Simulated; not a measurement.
# GeI₂: how pressure changes the gap

GeI₂ in the trigonal space group P3̄m1, a = 4.195 Å and c = 6.908 Å. The cell was relaxed at a row of set volumes; bands by the unnamed code with PBEsol.

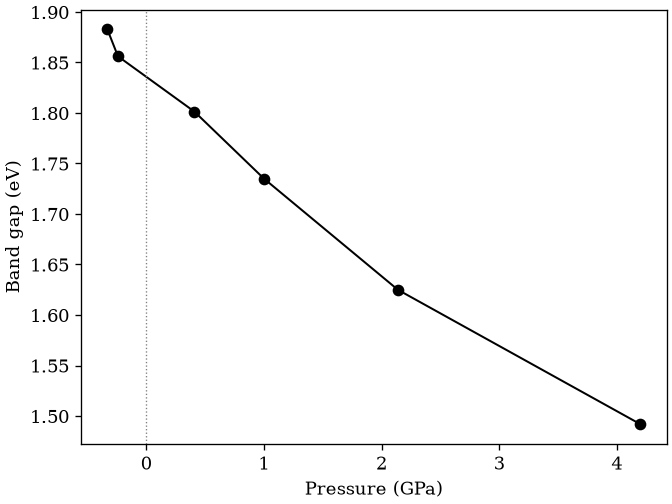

Near zero pressure the gap narrows by about 84 meV/GPa. At 4.2 GPa it has come to 1.49 eV. Negative pressure stands for a crystal that is stretched. The gap itself is probably too small, as PBEsol gaps mostly are. The runs have no spin–orbit coupling.

Unless a measurement is named, the values are calculated.

Wall times in the study that this comes from, which may hold more runs than are used here (unnamed code, PBEsol, GeI2, 3 atoms, cutoff 420 eV), all on 4 threads of Arm Neoverse V1, shared host:

| run | k-mesh | dense mesh | runs | wall time |
| --- | --- | --- | --- | --- |
| SCF | 6×6×4 | – | 1 | 1.1 s |
| cell relaxation | 9×9×4 | – | 8 | 9.8 to 17 s each |
| SCF, dense-mesh levels and bands, from a saved state | 9×9×4 | 12×12×6 | 5 | 5.4 to 6.7 s each |
| SCF and states at listed k-points, from a saved state | 9×9×4 | – | 16 | 2.2 to 9 s each |
| SCF, dense-mesh levels and bands, from a saved state | 9×9×4 | 12×12×8 | 1 | 5.9 s |
